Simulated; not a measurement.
# GeSb4Te4: single-point calculation

GeSb4Te4 (P-3m1, 9 atoms in the cell), computed with DFT, r2SCAN, dispersion d3bj, plane waves, PAW, no spin polarisation.

The structure derives from a Materials Project entry. Figures and captions count atoms from 1; the log counts them from 0 in places.

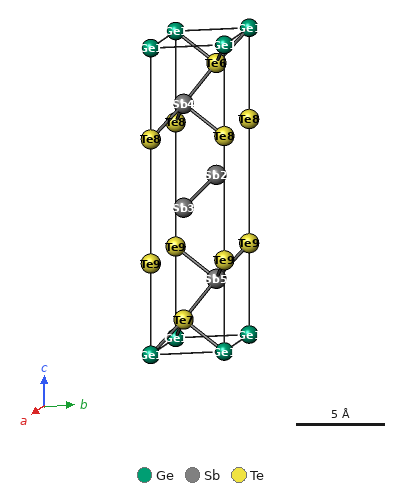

*The input geometry (ball-and-stick view of the cell of the calculation, seen slightly off an axis; atoms are numbered from 1 in the order of the input).*

Near neighbours in the crystal (not all of them lie inside the picture): Ge has 6 Te at 2.99 Å; Sb has 3 Sb at 2.91 Å; Sb has 6 Te at 3.00 to 3.19 Å; Te has 3 Ge at 2.99 Å and 3 Sb at 3.19 Å; Te has 3 Sb at 3.00 Å.

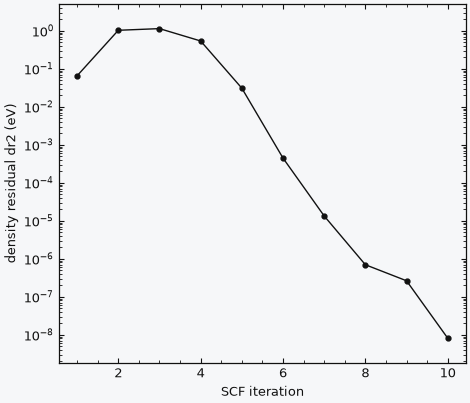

*Convergence of the self-consistent field: density residual dr2 against the SCF iteration.*

The residual comes down, with one marked jump up, by a factor of about 15, at step 2.

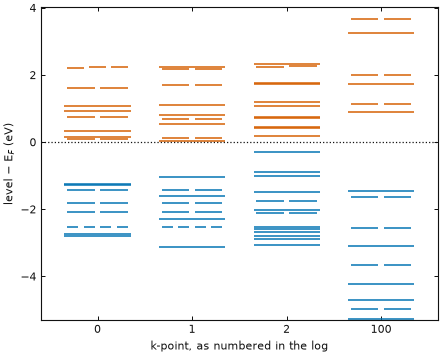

*Kohn–Sham levels near the Fermi level (dotted) at the few k-points that the log prints; levels within 0.02 eV of each other stand side by side.*

The system is metallic on the full mesh.

The input that produced these results follows, with the program's output.

The input:
```yaml
crystal:
  lattice:
    - [4.2853650613, 0.0, 0.0]
    - [-2.1426825306, 3.7112350076, 0.0]
    - [0.0, 0.0, 18.1183529126]
  atoms:
    - { symbol: Ge, position: [0.0, 0.0, 0.0] }
    - { symbol: Sb, position: [0.3333333333, 0.6666666667, 0.5425046155] }
    - { symbol: Sb, position: [0.6666666667, 0.3333333333, 0.4574953845] }
    - { symbol: Sb, position: [0.6666666667, 0.3333333333, 0.7962608998] }
    - { symbol: Sb, position: [0.3333333333, 0.6666666667, 0.2037391002] }
    - { symbol: Te, position: [0.3333333333, 0.6666666667, 0.9071957889] }
    - { symbol: Te, position: [0.6666666667, 0.3333333333, 0.0928042111] }
    - { symbol: Te, position: [0.0, 0.0, 0.7024724978] }
    - { symbol: Te, position: [0.0, 0.0, 0.2975275022] }
basis:
  ecutwfc: 500
kpoints:
  mp_grid: { grid: [18, 18, 3] }
hamiltonian:
  xc: r2scan
  dispersion: d3bj
scf:
  occupations: { method: gaussian, width: 0.1 }
output:
  forces: true
  eigenvalues: true
  stress: true
```

Launch command:
```bash
dft run input.yaml --threads 2 --pin off --max-ram 5120MiB --backend cpu --events-out ev --progress --plain --runs-dir out
```

What the program printed:
```
Warning: the engine holds no damping parameters fitted to this dispersion correction and functional, so the run takes those fitted to r2scan beside the three-body term, which d3bj leaves out (hamiltonian.dispersion, under Limitations)
Engine: dft, x86_64-unknown-linux-gnu
Pseudopotentials: kind: paw
Pseudopotential: Ge, paw, valence charge 14, recommended cutoff 500 eV (meta_gga), Ge.paw
Pseudopotential: Sb, paw, valence charge 15, recommended cutoff 500 eV (meta_gga), Sb.paw
Pseudopotential: Te, paw, valence charge 16, recommended cutoff 500 eV (meta_gga), Te.paw
Functional definition: r2SCAN
  parameter k0 = 0.174
  parameter k1 = 0.065
  parameter a1 = 4.9479
  exchange = r2scan_x(k0 = k0, k1 = k1, a1 = a1)
  correlation = r2scan_c
Crystal: 9 atoms, lattice volume = 288.154 Å³
Basis set: ecut = 500 eV, 7321 PW (Γ), exchange–correlation on 128×128×540 points (64 copies of the dense FFT grid, shifted against one another)
Bands: 83, of which v1, the nominal top of the filled ones, is band 69 counted from 1 (68 counted from 0)
Symmetry: 12 space group operations
Space group: P-3m1 (ITA 164), of the structure as read, at distance tolerance 6.6e-5 Å
k-points: 101 of 972
Non-local potential: Ge, projectors of the file, l = 0: 2, l = 1: 2, l = 2: 3, l = 3: 1
Non-local potential: Sb, projectors of the file, l = 0: 2, l = 1: 2, l = 2: 2, l = 3: 2
Non-local potential: Te, projectors of the file, l = 0: 2, l = 1: 2, l = 2: 2, l = 3: 2
PAW form: soft (Blöchl's): semilocal exchange-correlation on the pseudo side does not see the compensation charge
PAW frozen core: Ge, regenerated for the run's functional (the file was generated under x = pbe(κ = 0.804, μ = 0.2195149727645171), c = pbe(β = 0.06672455060314922))
PAW frozen core: Sb, regenerated for the run's functional (the file was generated under x = pbe(κ = 0.804, μ = 0.2195149727645171), c = pbe(β = 0.06672455060314922))
PAW frozen core: Te, regenerated for the run's functional (the file was generated under x = pbe(κ = 0.804, μ = 0.2195149727645171), c = pbe(β = 0.06672455060314922))
PAW one-centre angular grid: Ge, 590 points (default); XC on 160 Gauss nodes
PAW one-centre angular grid: Sb, 590 points (default); XC on 160 Gauss nodes
PAW one-centre angular grid: Te, 590 points (default); XC on 160 Gauss nodes
Initial density: superposition of atomic densities (neutral atoms: chi_scale 0, normalization atom), corrected by the library's trained network
Initial wavefunctions: pseudopotential atomic-orbital guess
Functional: x = r2scan, c = r2scan; τ floored in thin density (d = 2e-4 eV/Å³)
SCF iter   1: F=—  HF=-58281.039885 eV  |F-HF|=—  |Δ(HF+E_count)|=         —  Δρ=4.21e-3  dr2=6.54e-2  dr2_τ=6.41e-3  ethr=1.77e-3  ⟨swp⟩=8.4  Hψ=34512  notcnv=0  defer=12
preconditioner: auto → LDOS  [metal: Δε(μ)=0.051 eV  Ē_g=8.537 eV  σ=0.100 eV  W_gap=0.28  n_scr=66 (ndim 8)  ℏωp=15.2 eV  f_vac=0.017  D(μ)=0.23/eV (n_scr^D=2)  β→1.0]
SCF iter   2: F=—  HF=-58281.174315 eV  |F-HF|=—  |Δ(HF+E_count)|=   1.34e-1  Δρ=4.60e-3  dr2=1.03e0  dr2_τ=1.32e-3  ethr=4.74e-5  ⟨swp⟩=3.0  Hψ=18083  notcnv=0  defer=644
SCF iter   3: F=—  HF=-58281.145188 eV  |F-HF|=—  |Δ(HF+E_count)|=   2.91e-2  Δρ=3.69e-3  dr2=1.14e0  dr2_τ=7.92e-4  ethr=4.74e-5  ⟨swp⟩=3.3  Hψ=17929  notcnv=0  defer=666
SCF iter   4: F=—  HF=-58281.108705 eV  |F-HF|=—  |Δ(HF+E_count)|=   3.65e-2  Δρ=2.69e-3  dr2=5.39e-1  dr2_τ=5.45e-5  ethr=4.74e-5  ⟨swp⟩=1.2  Hψ=9545  notcnv=0  defer=658
SCF iter   5: F=—  HF=-58281.077684 eV  |F-HF|=—  |Δ(HF+E_count)|=   3.10e-2  Δρ=5.93e-4  dr2=3.09e-2  dr2_τ=1.50e-5  ethr=4.74e-5  ⟨swp⟩=2.0  Hψ=10914  notcnv=0  defer=658
SCF iter   6: F=—  HF=-58281.075935 eV  |F-HF|=—  |Δ(HF+E_count)|=   1.75e-3  Δρ=1.22e-4  dr2=4.47e-4  dr2_τ=6.65e-7  ethr=2.24e-5  ⟨swp⟩=1.3  Hψ=8098  notcnv=0  defer=644
SCF iter   7: F=—  HF=-58281.075924 eV  |F-HF|=—  |Δ(HF+E_count)|=   1.06e-5  Δρ=4.36e-5  dr2=1.34e-5  dr2_τ=1.63e-7  ethr=3.24e-7  ⟨swp⟩=1.9  Hψ=9241  notcnv=0  defer=629
SCF iter   8: F=—  HF=-58281.075987 eV  |F-HF|=—  |Δ(HF+E_count)|=   6.24e-5  Δρ=1.78e-5  dr2=6.98e-7  dr2_τ=2.04e-8  ethr=9.70e-9  ⟨swp⟩=2.0  Hψ=10417  notcnv=0  defer=615
SCF iter   9: F=—  HF=-58281.075987 eV  |F-HF|=—  |Δ(HF+E_count)|=   7.15e-7  Δρ=5.90e-6  dr2=2.64e-7  dr2_τ=3.17e-9  ethr=5.05e-10  ⟨swp⟩=2.0  Hψ=13700  notcnv=0  defer=615
SCF iter  10: F=-58281.075987 eV  HF=-58281.075987 eV  |F-HF|=2.20e-9  |Δ(HF+E_count)|=   2.65e-9  Δρ=1.77e-6  dr2=8.16e-9  dr2_τ=2.54e-10  ethr=7.25e-11  ⟨swp⟩=9.7  Hψ=40906  notcnv=0
SCF 1 converged in 10 iterations: F = -58281.075987 eV  dr2 = 8.16e-9
  greatest PAW one-centre occupation: 0.998 electrons in one spin orbital (limit 2), on the Ge atom at site 0 (counted from 0), in its partial waves of l = 2
SCF converged after 10 iterations
Free energy (F): -58281.075987 eV
Harris-Foulkes:  -58281.075987 eV  (|F-HF|=2.20e-9)
Internal energy: -58281.074828 eV  (E = F + TS)
E sigma→0 (E₀):  -58281.075408 eV
Entropy (-TS):   -0.001160 eV (-0.129 meV/atom)
Fermi energy:    9.102862 eV
--- Per-component energies (eV) ---
  E_band       = -2040.793647
  E_kinetic    = 1649.812647
  E_local      = -15280.046613  (includes V_loc(G=0)·N_el)
  E_nonlocal   = 622.487657
  E_hartree    = 7865.495979
  E_xc         = -1036.237798
  E_vxc        = -921.721556  (∫ρ·V_xc dr)
  E_paw        = -39178.304064  (= ΣΔE_a)
  E_vpaw       = -3901.201019  (= ΣTr[D̂ρ^β])
  E_aug_tail   = -0.000135  (compensation charges beyond the density's cutoff)
  E_vtau       = 58.880774  (kinetic-family band-sum trace: ∫τ·v_τ [+ j·A + Jᵃ·Aᵃ] dr)
  E_ewald      = -12924.589324
  E_disp       = -1.770981  (pairwise vdW)
  E_core_change = 2.077804  (= ΣΔE_core)
  E_smearing   = -0.001160  (= −TS)
  E_closure    = -0.000000  (closes the sum)
  Σ components = -58281.075987   (vs F -58281.075987, Δ=0.00e0)
--- Forces (eV/Å), atoms counted from 1 ---
  atom   1  Ge    -0.00000000     0.00000000     0.00000000
  atom   2  Sb    -0.00000000     0.00000000    -0.00238340
  atom   3  Sb     0.00000000     0.00000000     0.00238340
  atom   4  Sb    -0.00000000     0.00000000     0.00764025
  atom   5  Sb     0.00000000    -0.00000000    -0.00764025
  atom   6  Te    -0.00000000    -0.00000000    -0.00833000
  atom   7  Te     0.00000000    -0.00000000     0.00833000
  atom   8  Te    -0.00000000     0.00000000     0.00417554
  atom   9  Te     0.00000000    -0.00000000    -0.00417554
  max |Σ_I F_I| component: 1.73e-18 eV/Å
--- Stress (GPa, compression-positive) ---
       -0.964409       0.000000      -0.000000
        0.000000      -0.964409       0.000000
       -0.000000       0.000000      -1.001249
  P = ⅓ Tr σ = -0.9767 GPa (-9.767 kbar)
--- Band table (eV; the first three rows and the last of 101) ---
  k-point 0: bands = ["-29.2250", "-29.2250", "-29.2250", "-29.2250", "-29.2174", "-29.2174", "-29.2174", "-29.2174", "-29.2141", "-29.2141", "-29.0098", "-29.0094", "-29.0076", "-29.0076", "-29.0067", "-29.0067", "-28.9898", "-28.9898", "-28.9896", "-28.9896", "-21.8047", "-21.8047", "-21.8047", "-21.8047", "-21.8035", "-21.8035", "-21.8011", "-21.8011", "-21.8011", "-21.8011", "-21.1458", "-21.1458", "-21.0689", "-21.0689", "-21.0329", "-20.9625", "-20.9625", "-20.9475", "-20.8967", "-20.8967", "-16.8404", "-16.8404", "-16.8346", "-16.8309", "-16.8309", "-4.9451", "-4.6966", "-3.9843", "-3.2379", "-3.1490", "-0.3280", "0.4158", "2.0884", "2.4648", "6.3000", "6.3761", "6.5558", "6.5558", "6.5733", "6.5733", "7.0229", "7.0229", "7.2795", "7.2795", "7.6777", "7.6777", "7.8219", "7.8501", "9.1854", "9.1854", "9.2423", "9.4417", "9.8397", "9.8397", "10.0209", "10.1794", "10.7040", "10.7040", "11.3196", "11.3391", "11.3391", "13.9412", "14.4570"]
  k-point 1: bands = ["-29.2250", "-29.2250", "-29.2250", "-29.2250", "-29.2174", "-29.2174", "-29.2174", "-29.2174", "-29.2141", "-29.2141", "-29.0098", "-29.0094", "-29.0076", "-29.0076", "-29.0067", "-29.0067", "-28.9898", "-28.9898", "-28.9896", "-28.9896", "-21.8047", "-21.8047", "-21.8047", "-21.8047", "-21.8035", "-21.8035", "-21.8011", "-21.8011", "-21.8011", "-21.8011", "-21.1458", "-21.1458", "-21.0689", "-21.0689", "-21.0329", "-20.9625", "-20.9625", "-20.9475", "-20.8967", "-20.8967", "-16.8404", "-16.8404", "-16.8346", "-16.8309", "-16.8309", "-4.9411", "-4.7071", "-3.9505", "-3.3769", "-3.0282", "-0.4114", "0.5780", "1.8056", "2.6852", "5.9729", "6.5551", "6.5551", "6.5743", "6.5743", "6.8111", "7.0192", "7.0192", "7.2884", "7.2884", "7.4890", "7.6693", "7.6693", "8.0690", "9.1173", "9.2163", "9.2163", "9.6416", "9.7757", "9.7757", "9.8942", "10.2050", "10.7910", "10.7910", "11.2839", "11.2839", "11.3285", "13.9915", "14.2894"]
  k-point 2: bands = ["-29.2250", "-29.2250", "-29.2249", "-29.2249", "-29.2174", "-29.2174", "-29.2174", "-29.2174", "-29.2141", "-29.2141", "-29.0097", "-29.0094", "-29.0076", "-29.0076", "-29.0068", "-29.0067", "-28.9898", "-28.9897", "-28.9896", "-28.9896", "-21.8048", "-21.8048", "-21.8046", "-21.8046", "-21.8035", "-21.8035", "-21.8012", "-21.8012", "-21.8011", "-21.8011", "-21.1457", "-21.1443", "-21.0686", "-21.0679", "-21.0326", "-20.9632", "-20.9626", "-20.9480", "-20.8983", "-20.8968", "-16.8405", "-16.8403", "-16.8345", "-16.8309", "-16.8309", "-4.9158", "-4.6682", "-3.9590", "-3.2074", "-3.1313", "-0.3199", "0.4076", "2.0622", "2.3991", "6.0243", "6.2214", "6.3113", "6.4173", "6.5142", "6.5665", "6.9894", "6.9905", "7.0702", "7.3457", "7.3579", "7.6055", "8.0747", "8.1950", "8.8018", "9.2671", "9.5158", "9.5522", "9.8105", "9.8417", "10.1709", "10.2909", "10.8332", "10.8671", "11.3476", "11.3613", "11.4319", "13.9387", "14.1571"]
  k-point 100: bands = ["-29.2242", "-29.2242", "-29.2240", "-29.2240", "-29.2175", "-29.2175", "-29.2174", "-29.2174", "-29.2130", "-29.2130", "-29.0088", "-29.0088", "-29.0086", "-29.0073", "-29.0073", "-29.0068", "-28.9888", "-28.9886", "-28.9886", "-28.9885", "-21.8062", "-21.8062", "-21.8046", "-21.8046", "-21.8007", "-21.8007", "-21.8007", "-21.8007", "-21.8006", "-21.8006", "-21.1410", "-21.0362", "-21.0346", "-21.0346", "-21.0299", "-21.0299", "-20.9883", "-20.9607", "-20.9607", "-20.9045", "-16.8419", "-16.8419", "-16.8330", "-16.8301", "-16.8301", "-2.7698", "-2.7677", "-2.6737", "-2.6737", "-1.3018", "-1.3018", "-0.6464", "-0.6464", "-0.0955", "3.4847", "3.4847", "3.8372", "4.1399", "4.1399", "4.4062", "4.8784", "5.4520", "5.4520", "6.0124", "6.5467", "6.5467", "7.4689", "7.4689", "7.6318", "9.9951", "10.2323", "10.2323", "10.8229", "11.1079", "11.1079", "12.3583", "12.7519", "12.7519", "13.6117", "13.8239", "13.8239", "14.7355", "14.7430"]
```

Results in brief:

| quantity | value |
| --- | --- |
| outcome | converged |
| space group (tolerance 0.01 Å) | P-3m1 (164) |
| electrons treated | 138 |
| free energy | −58281.0760 eV |
| Fermi energy | 9.103 eV |
| gap on the k-point mesh | none (metallic) |
| pressure | −0.98 GPa |
| largest force (length of the vector) | 0.008 eV/Å |
| hardware | 2 threads of Intel Xeon @ 2.50GHz (Skylake/Cascade Lake), 12 GiB of memory available, shared host |
| wall time | 3.3 min (CPU time 6.4 min) |
| peak memory | 2.5 GiB |

Settings chosen away from the usual ones: kpoints.mp_grid.grid set to [18, 18, 3] (from [12, 12, 2]); hamiltonian.dispersion set to d3bj. Notes on the run: the dispersion correction has no parameters fitted for this combination and takes those fitted for r2SCAN with other terms.
